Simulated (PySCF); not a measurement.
# 1-Propene, 3-chloro- (C3H5Cl): NMR shifts, electronic excitations and K edges in gas and solvents

Aim: compute the NMR shifts, electronic excitations and K edges of 1-Propene, 3-chloro- (C3H5Cl) (`C=CCCl`), and see what a dielectric continuum does where one was used.

Programs: PySCF 2.14.0, with density-fitted response routines of our own. Each step states its level of theory. These are calculated values for one molecule, in the gas phase or a continuum, unless marked as measured. Atoms count from 0, in the outputs and in this text.

**The experiment to reproduce.**

From NIST CCCBDB Release 22 (SRD 101), experimental dipoles, for the gas: dipole moment 1.94 D.

NIST CCCBDB Release 22 (SRD 101), experimental polarizabilities reports, for the gas: polarisability 7.4 Å³.

The runs below are set against these values where they give the same quantity.

**1. The molecule as given**

9 atoms, charge 0, multiplicity 1; geometry from: GFN2-xTB.

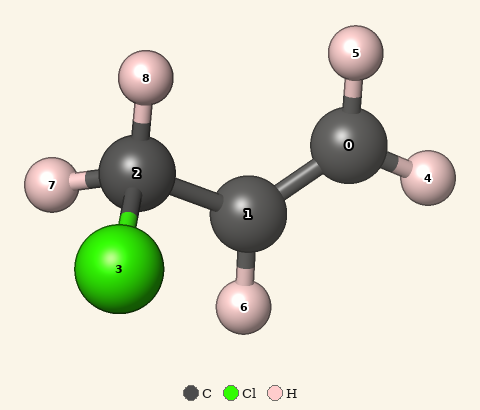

The starting geometry (carbon dark grey, chlorine green, hydrogen pink), atoms numbered.

**2. Geometry optimisation at PBE0-D3(BJ)/def2-SVP**

What the job is given:

```
{"job": {"xc": "PBE0", "basis": "def2-SVP", "d3": "d3bj", "grid": 1, "kind": "geom"}, "charge": 0, "multiplicity": 1}
C     -1.359486    -0.148838     0.360524
C     -0.254370     0.500549     0.043029
C      0.987204    -0.165534    -0.432261
Cl     2.293282     0.060178     0.785895
H     -2.239155     0.364894     0.706359
H     -1.430873    -1.220967     0.279909
H     -0.195418     1.575529     0.141171
H      1.359867     0.279704    -1.354959
H      0.852511    -1.239519    -0.554845
```

Output:

```text
step   0  E = -576.97707274  max force = 0.012544
step   1  E = -576.97814903  max force = 0.002212
step   2  E = -576.97816478  max force = 0.000560
step   3  E = -576.97816656  max force = 0.000819
step   4  E = -576.97817267  max force = 0.000179
optimisation converged
```

Wall time 14 s (1 thread, shared host).

Relaxation path:

```tsv
step	energy from step 0 (eV)	largest force component (eV/Å)
0	0.0000	0.6450
1	-0.0293	0.1137
2	-0.0297	0.0288
3	-0.0298	0.0421
4	-0.0299	0.0092
```

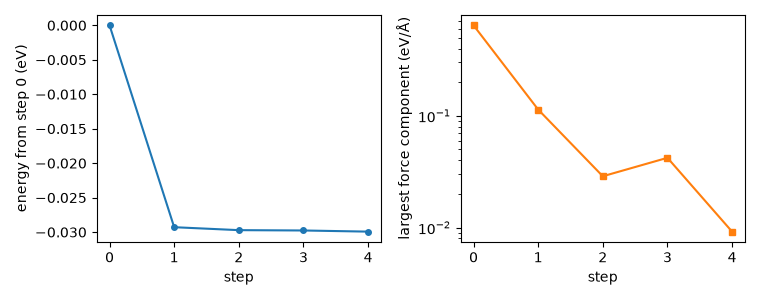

Energy and largest force along the relaxation.

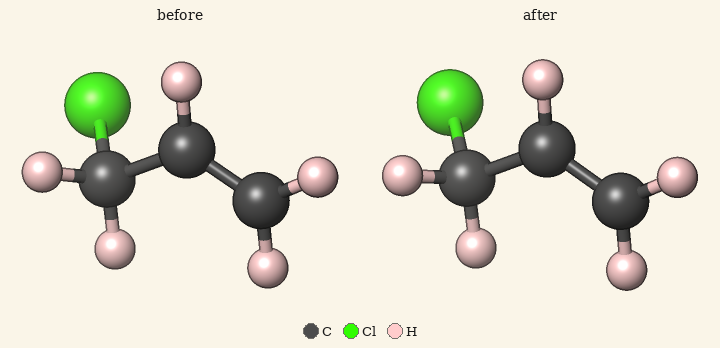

Before and after, at one scale.

Distances of close pairs at the start and the end, largest changes first:

```tsv
bond	before (Å)	after (Å)	change (Å)
C0–H5	1.078	1.095	+0.017
C0–H4	1.076	1.093	+0.017
C1–H6	1.081	1.096	+0.015
C0–C1	1.321	1.333	+0.013
C2–H7	1.090	1.100	+0.009
C2–H8	1.089	1.098	+0.009
C2–Cl3	1.800	1.799	-0.001
C1–C2	1.487	1.488	+0.001
```

The final coordinates are the input of the step that follows.

```tsv
at the end point	value
point group (found at 0.08 Å tolerance)	C1
rotational constants (GHz, main isotopes)	21.783, 2.787, 2.702
dipole moment (D)	1.88
```

**3. Nuclear shieldings: PBE0/pcSseg-1 in chloroform**

What the job is given:

```
{"job": {"kind": "nmr", "xc": "PBE0", "basis": "pcSseg-1", "solvent": "chloroform", "pop": true}, "charge": 0, "multiplicity": 1}
C     -1.273397    -0.034941     0.414508
C     -0.141811     0.613974     0.139084
C      1.099130    -0.049375    -0.343977
Cl     2.467003     0.227147     0.791299
H     -2.167659     0.496093     0.749963
H     -1.348092    -1.122403     0.313089
H     -0.087905     1.702106     0.257534
H      1.424195     0.357880    -1.312208
H      0.968094    -1.135380    -0.442205
```

Level: GIAO PBE0/pcSseg-1 NMR shielding, non-relativistic, IEF-PCM chloroform.

Output:

```text
coarse grid: 7984 points
cycle   1  E = -577.1300672013  dE =  2.535e-01  |g| = 2.674e-01  |ddm| = 2.539e+00
cycle   2  E = -577.1324129703  dE = -2.346e-03  |g| = 2.662e-01  |ddm| = 4.844e-01
cycle   3  E = -577.1494033745  dE = -1.699e-02  |g| = 4.575e-02  |ddm| = 2.310e-01
cycle   4  E = -577.1498064108  dE = -4.030e-04  |g| = 2.394e-02  |ddm| = 5.021e-02
cycle   5  E = -577.1499446695  dE = -1.383e-04  |g| = 5.066e-03  |ddm| = 1.855e-02
cycle   6  E = -577.1499504850  dE = -5.815e-06  |g| = 1.207e-03  |ddm| = 4.519e-03
final grid: 72232 points
cycle   7  E = -577.1731744572  dE = -1.975e-05  |g| = 5.430e-03  |ddm| = 1.586e-02
cycle   8  E = -577.1731731841  dE =  1.273e-06  |g| = 5.616e-03  |ddm| = 8.429e-03
cycle   9  E = -577.1731812191  dE = -8.035e-06  |g| = 1.079e-03  |ddm| = 4.713e-03
cycle  10  E = -577.1731814713  dE = -2.521e-07  |g| = 2.571e-04  |ddm| = 9.327e-04
cycle  11  E = -577.1731814875  dE = -1.628e-08  |g| = 4.846e-05  |ddm| = 2.017e-04
cycle  12  E = -577.1731814881  dE = -5.264e-10  |g| = 1.454e-05  |ddm| = 5.795e-05
converged SCF energy = -577.1731814881

GIAO shielding tensors (ppm)
atom      isotropic    diamagn.    paramagn.     s11        s22        s33       span
  0 C       56.513     254.696    -198.184    -56.669     69.321    156.886    213.555
  1 C       40.160     255.722    -215.561    -82.621     50.931    152.172    234.793
  2 C      132.285     245.868    -113.583    106.969    134.227    155.659     48.691
  3 Cl     845.614    1145.801    -300.187    663.120    780.918   1092.803    429.682
  4 H       25.643      28.970      -3.328     22.968     24.746     29.214      6.247
  5 H       25.539      30.346      -4.807     22.096     25.053     29.469      7.374
  6 H       25.081      30.231      -5.150     22.604     24.463     28.177      5.574
  7 H       26.979      27.984      -1.005     21.779     26.172     32.986     11.207
  8 H       27.361      29.026      -1.665     22.435     26.458     33.190     10.755
```

Run time: 8.9 s. Hardware: 1 thread, shared host.

Shifts follow as δ = σ(reference) − σ, with reference shieldings (ppm) from runs at the same level and on the same kind of geometry: 1H TMS 31.25, 13C TMS 185.2. The references are single molecules in the same continuum. Atoms listed in one row are averaged.

```tsv
atoms	environment	σ (ppm)	δ (ppm)
C1	alkene CH	40.2	145.0
C0	terminal =CH2 carbon	56.5	128.7
C2	allylic sp3 CH2 bonded to Cl	132.3	52.9
H6	hydrogen on an alkene CH	25.08	6.17
H5	hydrogen on a terminal =CH2 carbon	25.54	5.71
H4	hydrogen on a terminal =CH2 carbon	25.64	5.60
H7, H8	hydrogen on an allylic sp3 CH2 bonded to Cl	27.17	4.08
Cl3	chlorine bonded to C	846	–
```

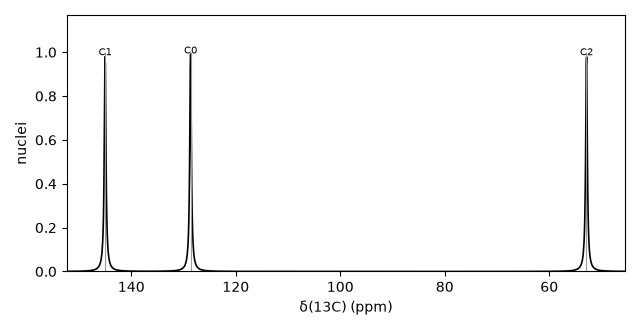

13C lines at the computed shifts, without couplings. Lines are broadened to a width of 0.37 ppm (Lorentzian).

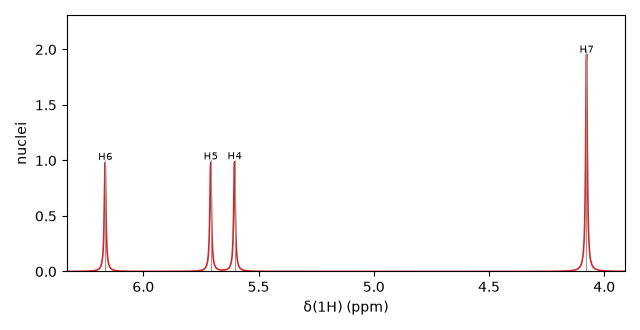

1H lines at the computed shifts, without couplings. Lines are broadened to a width of 0.01 ppm (Lorentzian).

Charges from the same density, by scheme (e):

```tsv
atoms	Mulliken	IAO	Hirshfeld	ESP fit
C0	-0.17	-0.30	-0.09	-0.51
C1	-0.23	-0.14	-0.05	0.02
C2	-0.17	-0.24	-0.03	-0.27
Cl3	-0.20	-0.14	-0.11	-0.19
```

Mulliken charges:

```tsv
atom	value (e)
C0	-0.17
C1	-0.23
C2	-0.17
Cl3	-0.20
H4	0.14
H5	0.14
H6	0.14
H7	0.19
H8	0.17
```

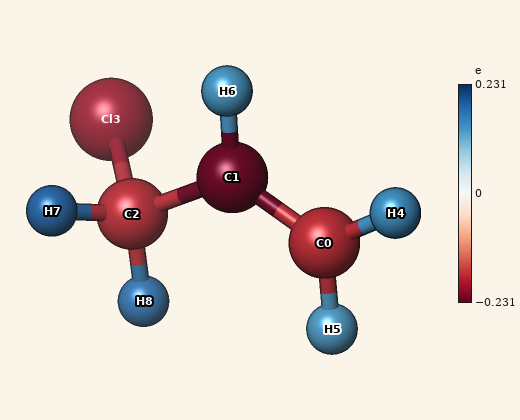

Mulliken charges, as colours on the atoms.

Mayer bond orders: C0–C1 1.97, C1–C2 1.02, C2–Cl3 0.94.

**4. NMR shieldings: WP04/pcSseg-1 in chloroform**

Same as in step 3 but for these lines:

```diff
@@ -1,2 +1,2 @@
-{"job": {"kind": "nmr", "xc": "PBE0", "basis": "pcSseg-1", "solvent": "chloroform", "pop": true}, "charge": 0, "multiplicity": 1}
+{"job": {"kind": "nmr", "xc": "WP04", "basis": "pcSseg-1", "solvent": "chloroform", "pop": false}, "charge": 0, "multiplicity": 1}
 C     -1.273397    -0.034941     0.414508
```

Method: GIAO WP04/pcSseg-1 NMR shielding, non-relativistic, IEF-PCM chloroform.

Output:

```text
coarse grid: 7984 points
cycle   1  E = -584.6336267254  dE =  1.860e-01  |g| = 4.802e-01  |ddm| = 2.635e+00
cycle   2  E = -584.6354997790  dE = -1.873e-03  |g| = 4.656e-01  |ddm| = 8.560e-01
cycle   3  E = -584.6871163321  dE = -5.162e-02  |g| = 5.691e-02  |ddm| = 4.158e-01
cycle   4  E = -584.6877714898  dE = -6.552e-04  |g| = 2.641e-02  |ddm| = 5.964e-02
cycle   5  E = -584.6879276175  dE = -1.561e-04  |g| = 1.012e-02  |ddm| = 2.374e-02
cycle   6  E = -584.6879524940  dE = -2.488e-05  |g| = 1.424e-03  |ddm| = 8.176e-03
cycle   7  E = -584.6879529577  dE = -4.637e-07  |g| = 2.648e-04  |ddm| = 1.351e-03
final grid: 72232 points
cycle   8  E = -584.7187850011  dE = -2.681e-05  |g| = 6.028e-03  |ddm| = 1.934e-02
cycle   9  E = -584.7187786838  dE =  6.317e-06  |g| = 7.715e-03  |ddm| = 1.027e-02
cycle  10  E = -584.7187944130  dE = -1.573e-05  |g| = 9.173e-04  |ddm| = 6.305e-03
cycle  11  E = -584.7187945775  dE = -1.644e-07  |g| = 3.162e-04  |ddm| = 9.232e-04
cycle  12  E = -584.7187946003  dE = -2.283e-08  |g| = 1.152e-04  |ddm| = 2.739e-04
cycle  13  E = -584.7187946035  dE = -3.154e-09  |g| = 2.768e-05  |ddm| = 9.983e-05
cycle  14  E = -584.7187946036  dE = -1.787e-10  |g| = 4.814e-06  |ddm| = 2.180e-05
converged SCF energy = -584.7187946036

GIAO shielding tensors (ppm)
atom      isotropic    diamagn.    paramagn.     s11        s22        s33       span
  0 C       46.234     255.675    -209.441    -66.509     59.050    146.162    212.671
  1 C       30.202     256.436    -226.234    -91.019     41.499    140.127    231.146
  2 C      116.545     247.160    -130.615     88.648    117.230    143.758     55.110
  3 Cl     802.640    1149.854    -347.214    602.841    707.476   1097.601    494.760
  4 H       26.221      29.356      -3.135     23.740     25.379     29.543      5.803
  5 H       26.150      31.231      -5.081     22.877     25.567     30.006      7.129
  6 H       25.716      30.854      -5.138     23.296     24.964     28.887      5.591
  7 H       27.380      28.268      -0.888     22.547     26.514     33.078     10.531
  8 H       27.706      29.882      -2.176     23.082     26.797     33.240     10.159
```

Run time: 7.4 s. Hardware: 1 thread, shared host.

Key values: σ C1 30.2, C0 46.2, C2 116.5, Cl3 803, H6 25.72, H5 26.15 ppm.

**5. Shielding tensors: wB97X-D/pcSseg-1 in chloroform**

Same as in step 4 but for these lines:

```diff
@@ -1,2 +1,2 @@
-{"job": {"kind": "nmr", "xc": "WP04", "basis": "pcSseg-1", "solvent": "chloroform", "pop": false}, "charge": 0, "multiplicity": 1}
+{"job": {"kind": "nmr", "xc": "wB97X-D", "basis": "pcSseg-1", "solvent": "chloroform", "pop": false}, "charge": 0, "multiplicity": 1}
 C     -1.273397    -0.034941     0.414508
```

Level: GIAO wB97X-D/pcSseg-1 NMR shielding, non-relativistic, IEF-PCM chloroform.

Output:

```text
coarse grid: 7984 points
cycle   1  E = -577.3739391440  dE =  3.433e-01  |g| = 2.856e-01  |ddm| = 2.504e+00
cycle   2  E = -577.3858634054  dE = -1.192e-02  |g| = 2.417e-01  |ddm| = 4.898e-01
cycle   3  E = -577.3988498239  dE = -1.299e-02  |g| = 2.848e-02  |ddm| = 1.869e-01
cycle   4  E = -577.3990656218  dE = -2.158e-04  |g| = 1.545e-02  |ddm| = 4.280e-02
cycle   5  E = -577.3991261661  dE = -6.054e-05  |g| = 3.702e-03  |ddm| = 1.545e-02
cycle   6  E = -577.3991304220  dE = -4.256e-06  |g| = 1.017e-03  |ddm| = 5.780e-03
final grid: 72232 points
cycle   7  E = -577.4292753056  dE = -1.141e-04  |g| = 4.909e-03  |ddm| = 3.038e-02
cycle   8  E = -577.4292780961  dE = -2.790e-06  |g| = 4.089e-03  |ddm| = 9.442e-03
cycle   9  E = -577.4292815907  dE = -3.495e-06  |g| = 4.582e-04  |ddm| = 3.354e-03
cycle  10  E = -577.4292816372  dE = -4.646e-08  |g| = 2.849e-04  |ddm| = 8.112e-04
cycle  11  E = -577.4292816571  dE = -1.989e-08  |g| = 4.487e-05  |ddm| = 2.836e-04
cycle  12  E = -577.4292816577  dE = -6.928e-10  |g| = 1.779e-05  |ddm| = 9.639e-05
converged SCF energy = -577.4292816577

GIAO shielding tensors (ppm)
atom      isotropic    diamagn.    paramagn.     s11        s22        s33       span
  0 C       55.661     254.765    -199.104    -60.158     69.930    157.212    217.371
  1 C       40.028     256.210    -216.181    -85.272     52.530    152.827    238.100
  2 C      133.152     245.821    -112.669    108.355    134.720    156.381     48.027
  3 Cl     851.472    1146.084    -294.612    666.243    792.104   1096.069    429.826
  4 H       25.746      29.081      -3.335     23.028     24.864     29.346      6.318
  5 H       25.643      30.489      -4.847     22.133     25.138     29.657      7.524
  6 H       25.227      30.352      -5.125     22.768     24.597     28.315      5.547
  7 H       27.171      28.109      -0.938     22.013     26.335     33.165     11.152
  8 H       27.500      29.170      -1.669     22.576     26.599     33.326     10.750
```

Run time: 9 s. Hardware: 1 thread, shared host.

Key values: σ C1 40.0, C0 55.7, C2 133.2, Cl3 851, H6 25.23, H5 25.64 ppm.

[end of part 1 of 2]
